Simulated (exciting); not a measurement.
# X-ray absorption near the Cd L₃ edge of CdCl₂, electron and core hole interacting

CdCl₂ in the trigonal space group R3̄m, with a = 3.850 Å and c = 17.460 Å. The absorbing Cd atom has six Cl at 2.66 Å as nearest neighbours. The all-electron program exciting solved the Bethe–Salpeter equation for the Cd L₃ edge on LDA bands, with 27 empty bands on 3 × 3 × 3 k-points and a Lorentzian half width of 1.25 eV. The legend names which part of the interaction between the excited electron and the core hole is kept.

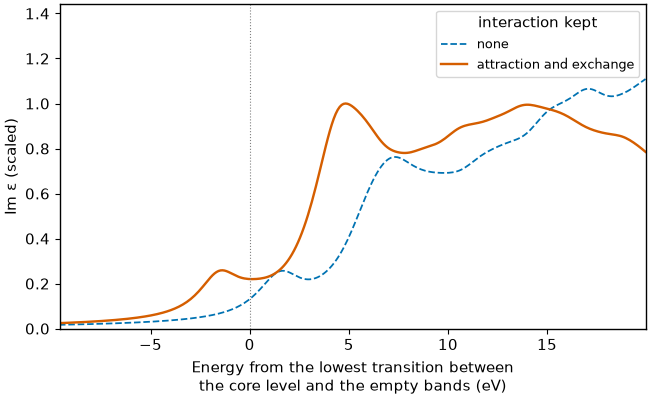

In the range drawn the curve without any interaction is highest at the end of the range, the one with the full interaction at 4.8 and 14.0 eV. Of the absorption drawn, the part below 3 eV rises from 7 to 11 %. The small maximum at −1.4 eV lies under the onset: there the electron is bound to the core hole. On 27 k-points such energies aren't converged. Leaving out the exchange part of the interaction changes the curve by at most 1 % of its height. Fine structure above the first lines is partly a ripple of the mesh. Absolute edge energies aren't given, since Kohn–Sham levels miss them by far.

Unless a measurement is named, the values are calculated.

Measured cost of this study's runs, whether or not they are used above (exciting, LDA, LAPW, CdCl2, 3 atoms), on shared hosts:

| run | k-mesh | empty bands | hardware | runs | wall time |
| --- | --- | --- | --- | --- | --- |
| SCF | 4×4×4 | – | 2 MPI ranks of Intel Xeon at 2.50GHz (Skylake/Cascade Lake) | 2 | 87 to 99 s each |
| core-level BSE | 3×3×3 | 27 | 2 MPI ranks of Intel Xeon at 2.50GHz (Skylake/Cascade Lake) | 1 | 28 min |
| independent-particle core spectrum, from stored matrix elements | 3×3×3 | 27 | 2 threads of Intel Xeon at 2.50GHz (Skylake/Cascade Lake) | 1 | 4.5 s |
| core-level BSE without exchange, from stored matrix elements | 3×3×3 | 27 | 2 threads of Intel Xeon at 2.50GHz (Skylake/Cascade Lake) | 1 | 54 s |

Each time is that of one step. Some steps read the files of earlier runs, which need not all be listed here.
